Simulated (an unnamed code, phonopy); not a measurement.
# NbC (Niobocarbide, Fm-3m): a volume series of phonon spectra, part 4 of 4

Wanted: mode Grüneisen parameters of NbC (Niobocarbide) and a free-energy fit over volumes.

unnamed code; DFT LDA, scalar-relativistic, plane waves, PAW; PAW set soft_1.

So far. Step 15 (Single point at a scaled cell, V/V0 1.05): The run ends at a pressure of -14.67 GPa. Step 16 (Phonons, V/V0 1.05): No mode is imaginary beyond numerical noise at the solved wavevectors. The highest zone-centre mode (no LO–TO term) moved by -9.5 % for a volume change of +5.0 %.

### Step 17. Mode Grüneisen parameters

This step: DFT LDA, scalar-relativistic, plane waves, PAW; PAW set soft_1 (phonopy 4.10.0).

This step gave:

- share of modes with a negative Grüneisen parameter: 0

Mean Grüneisen, by row:

| T (K) | heat-capacity-weighted mean | root mean square |
| --- | --- | --- |
| 50 | 2.243 | 2.415 |
| 100 | 2.139 | 2.273 |
| 200 | 1.99 | 2.104 |
| 300 | 1.916 | 2.019 |
| 500 | 1.868 | 1.962 |
| 800 | 1.849 | 1.941 |

Mean mode Grueneisen parameter against wavenumber:

| wavenumber (cm⁻¹) | mean mode Grueneisen parameter |
| --- | --- |
| 11 | - |
| 56 | 0.521 |
| 78 | 1.27 |
| 122 | 2.39 |
| 166 | 2.45 |
| 211 | 1.82 |
| 233 | 1.68 |
| 277 | - |
| 322 | - |
| 344 | - |
| 388 | - |
| 433 | - |
| 455 | - |
| 499 | - |
| 544 | 1.81 |
| 588 | 1.6 |
| 610 | 1.5 |
| 654 | 1.36 |

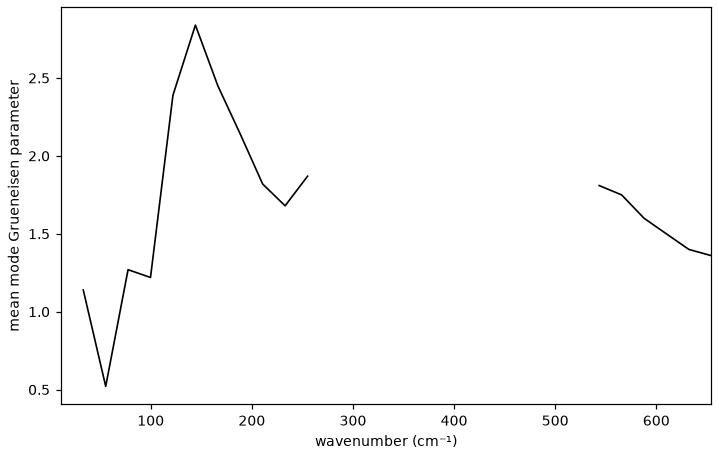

Mean mode Grueneisen parameter against wavenumber.

Volume series, by row:

| V/V0 | V (Å³/atom) | pressure (GPa) | E - E0 (meV/atom) | gap (eV) | zero-point energy (meV/atom) | lowest on the path (cm⁻¹) | highest at Gamma without the LO-TO term (cm⁻¹) |
| --- | --- | --- | --- | --- | --- | --- | --- |
| 0.97 | 10.52 | 10.83 | 10.72 | 0 | 76.87 | 0 | 587.2 |
| 0.985 | 10.68 | 5.209 | 2.607 | 0 | 74.98 | 0 | 570.8 |
| 1 | 10.84 | 0.007 | 0 | 0 | 73.12 | 0 | 554.6 |
| 1.015 | 11.01 | -4.804 | 2.461 | 0 | 71.28 | 0 | 538.6 |
| 1.03 | 11.17 | -9.255 | 9.63 | 0 | 69.47 | 0 | 522.9 |
| 1.05 | 11.39 | -14.68 | 25.89 | 0 | 67.08 | 0 | 502.1 |

Table of optical frequency at Gamma without the LO-TO term, mode 4 by V/V0:

| V/V0 | optical frequency at Gamma without the LO-TO term, mode 4 (cm⁻¹) |
| --- | --- |
| 0.9700 | 587 |
| 0.9850 | 571 |
| 1.0000 | 555 |
| 1.0150 | 539 |
| 1.0300 | 523 |
| 1.0500 | 502 |

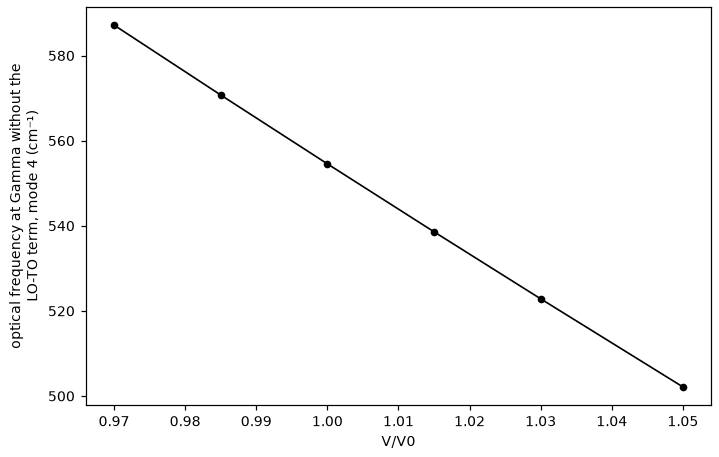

Optical frequency at Gamma without the LO-TO term, mode 4, plotted against V/V0.

Grüneisen at points, by row:

| point | branch | frequency (cm⁻¹) | mode Grüneisen parameter |
| --- | --- | --- | --- |
| Γ | 4 | 554.6 | 1.93 |
| X | 1 | 211.1 | 1.22 |
| X | 3 | 246.9 | 1.91 |
| X | 4 | 570 | 1.74 |
| X | 6 | 605.2 | 1.51 |
| U | 1 | 193.1 | 2.14 |
| U | 2 | 231.9 | 1.73 |
| U | 3 | 237.7 | 1.61 |
| U | 4 | 573.2 | 1.63 |
| U | 5 | 585.8 | 1.57 |
| U | 6 | 605.2 | 1.5 |
| K | 1 | 193.1 | 2.14 |
| K | 2 | 231.9 | 1.73 |
| K | 3 | 237.7 | 1.61 |
| K | 4 | 573.2 | 1.63 |
| K | 5 | 585.8 | 1.57 |
| K | 6 | 605.2 | 1.5 |
| L | 1 | 116 | 5.04 |
| L | 3 | 157.1 | 3.96 |
| L | 4 | 605.7 | 1.53 |
| L | 6 | 665 | 1.31 |
| W | 1 | 193 | 2.57 |
| W | 2 | 231 | 1.48 |
| W | 4 | 563.8 | 1.68 |
| W | 6 | 613.4 | 1.41 |

### Step 18. Free-energy fit

This step gave:

```yaml
volume_expansion_coefficient_at_300_k: 17.04 1e-6/K
isothermal_bulk_modulus_at_300_k: 319.9 GPa
c_p_at_300_k: 18.52 J/mol-atom/K
grueneisen_parameter_at_300_k: 1.958
```

The energy (each curve on its own zero) by volume; values in meV/atom:

| volume (Å³/atom) | static | F at 0 K | F at 300 K | F at 1300 K |
| --- | --- | --- | --- | --- |
| 10.519 | 10.7 | 15.5 | 17.8 | 34.8 |
| 10.682 | 2.61 | 5.46 | 6.96 | 17.6 |
| 10.844 | 0 | 0.99 | 1.59 | 5.62 |
| 11.007 | 2.46 | 1.61 | 1.27 | -1.44 |
| 11.170 | 9.63 | 6.96 | 5.62 | -4.03 |
| 11.387 | 25.9 | 20.8 | 18.1 | -1.2 |

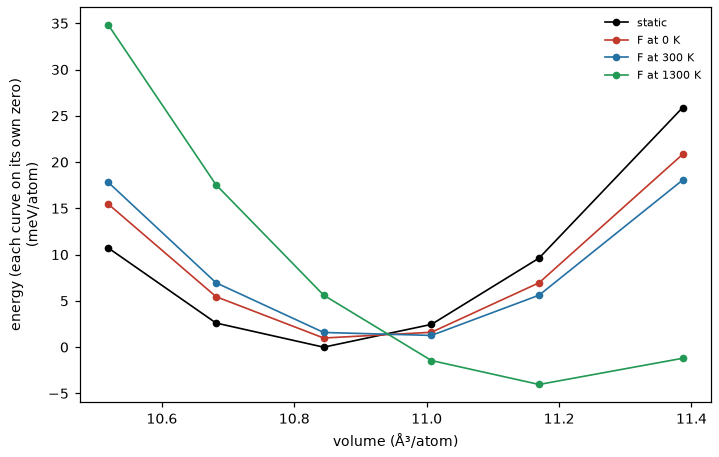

Energy (each curve on its own zero), plotted against volume.

Phonopy-qha, vinet fit of F(V) at each temperature; no electronic free energy. Qha vinet, by row:

| T (K) | fitted volume (Å³/atom) | alpha_V (1e-6/K) | B_T (GPa) | C_P (J/mol-atom/K) | Grueneisen |
| --- | --- | --- | --- | --- | --- |
| 100 | 10.91 | 7.25 | 326.5 | 7.172 | 2.156 |
| 150 | 10.91 | 10.72 | 325.2 | 10.99 | 2.091 |
| 200 | 10.92 | 13.37 | 323.6 | 14.11 | 2.026 |
| 250 | 10.93 | 15.44 | 321.8 | 16.61 | 1.983 |
| 300 | 10.94 | 17.04 | 319.9 | 18.52 | 1.958 |
| 350 | 10.95 | 18.26 | 317.9 | 19.95 | 1.943 |
| 400 | 10.96 | 19.23 | 315.9 | 21.03 | 1.934 |
| 450 | 10.97 | 20.01 | 313.8 | 21.86 | 1.93 |
| 500 | 10.98 | 20.66 | 311.7 | 22.52 | 1.928 |
| 550 | 10.99 | 21.21 | 309.5 | 23.04 | 1.928 |
| 600 | 11 | 21.7 | 307.3 | 23.47 | 1.93 |
| 650 | 11.01 | 22.14 | 305 | 23.82 | 1.932 |
| 700 | 11.03 | 22.54 | 302.8 | 24.13 | 1.936 |
| 750 | 11.04 | 22.92 | 300.5 | 24.39 | 1.94 |
| 800 | 11.05 | 23.28 | 298.1 | 24.62 | 1.944 |
| 850 | 11.06 | 23.63 | 295.8 | 24.83 | 1.949 |
| 900 | 11.08 | 23.97 | 293.4 | 25.02 | 1.954 |
| 950 | 11.09 | 24.31 | 291 | 25.19 | 1.96 |
| 1000 | 11.1 | 24.64 | 288.6 | 25.36 | 1.966 |
| 1050 | 11.12 | 24.97 | 286.1 | 25.51 | 1.972 |
| 1100 | 11.13 | 25.3 | 283.6 | 25.66 | 1.979 |
| 1150 | 11.15 | 25.64 | 281.1 | 25.8 | 1.985 |
| 1200 | 11.16 | 25.98 | 278.6 | 25.94 | 1.992 |
| 1250 | 11.17 | 26.33 | 276 | 26.07 | 1.999 |

The volume expansion coefficient, phonopy-qha, Vinet by temperature:

| temperature (K) | volume expansion coefficient, phonopy-qha, Vinet (1e-6/K) |
| --- | --- |
| 100 | 7.25 |
| 200 | 13.4 |
| 300 | 17.0 |
| 400 | 19.2 |
| 500 | 20.7 |
| 600 | 21.7 |
| 700 | 22.5 |
| 800 | 23.3 |
| 900 | 24.0 |
| 1000 | 24.6 |
| 1100 | 25.3 |
| 1200 | 26.0 |

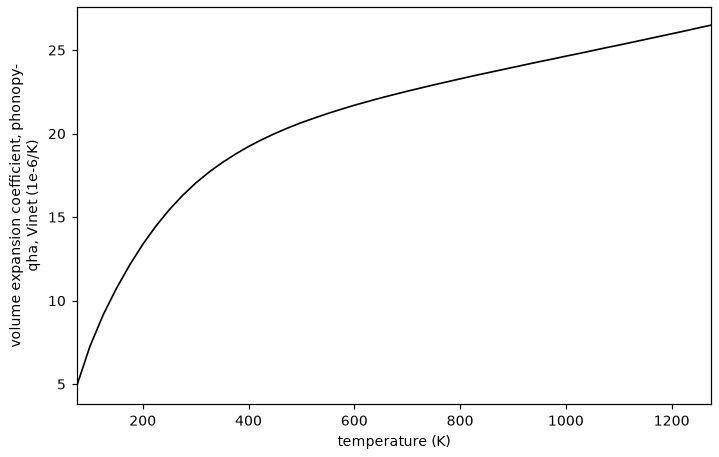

Volume expansion coefficient, phonopy-qha, Vinet, plotted against temperature.

The fit gives a volume expansion of 17.0 × 10⁻⁶/K at 300 K.

### Step 19. What came out

```json
{
  "volume expansion coefficient at 300 K": "17.04 1e-6/K",
  "isothermal bulk modulus at 300 K": "319.9 GPa",
  "C_P at 300 K": "18.52 J/mol-atom/K",
  "Grüneisen parameter at 300 K": "1.958",
  "mean mode Grüneisen parameter at 300 K": "1.92"
}
```

In words: Near room temperature NbC (Niobocarbide) expands by 17.0 × 10⁻⁶/K in volume by LDA, with C_P = 18.5 J/(mol K) per mole of atoms and B_T = 320 GPa. C_P at room temperature is 74 % of the classical 3R an atom, so the stiffest modes are still partly frozen out. The fit leaves out the electrons' free energy, which adds to C_P and to the expansion of a metal at high temperature. The heat-capacity-weighted Grüneisen parameter goes from 2.24 at 50 K to 1.85 at 800 K. Weighting γ by the density of states and each mode's heat capacity at 300 K, modes below 220 cm⁻¹ give about 57 % of the sum of γC that drives the expansion, those up to 440 cm⁻¹ 13 % and the rest 30 %. Among the labelled points γ is largest for branch 1 at L (116 cm⁻¹, 5.0) and smallest for branch 1 at X (211 cm⁻¹, 1.2). The PAW files were made for PBE and are used here under another functional, for which the program regenerates the frozen cores.

Wall times in the study that this comes from, which may hold more runs than are used here (unnamed code, LDA, NbC, 2 atoms, cutoff 420 eV), all on 8 threads of Arm Neoverse V1, shared host:

| run | k-mesh | q-mesh | runs | wall time |
| --- | --- | --- | --- | --- |
| SCF | 8×8×8 | – | 1 | 0.9 s |
| cell relaxation | 8×8×8 | – | 1 | 1.1 s |
| cell relaxation | 16×16×16 | – | 2 | 1.8 to 2.3 s each |
| DFPT phonons | 16×16×16 | 4×4×4 | 6 | 2.2 to 2.3 min each |
| SCF | 16×16×16 | – | 5 | 0.73 to 1.3 s each |

[Logs are printed without paths, hosts, clocks, repeated set-up lines and the standing remarks that a program may print on its own settings, such as how far it seeks lower states.]

[Hosts, paths, dates, database ids (printed as entryN), source tags and the programs' standing remarks are cut or masked in the printed files.]

[A step with changed settings may run another functional than the one named; its input shows which.]

[Of the runs on displaced cells, only some may be shown.]
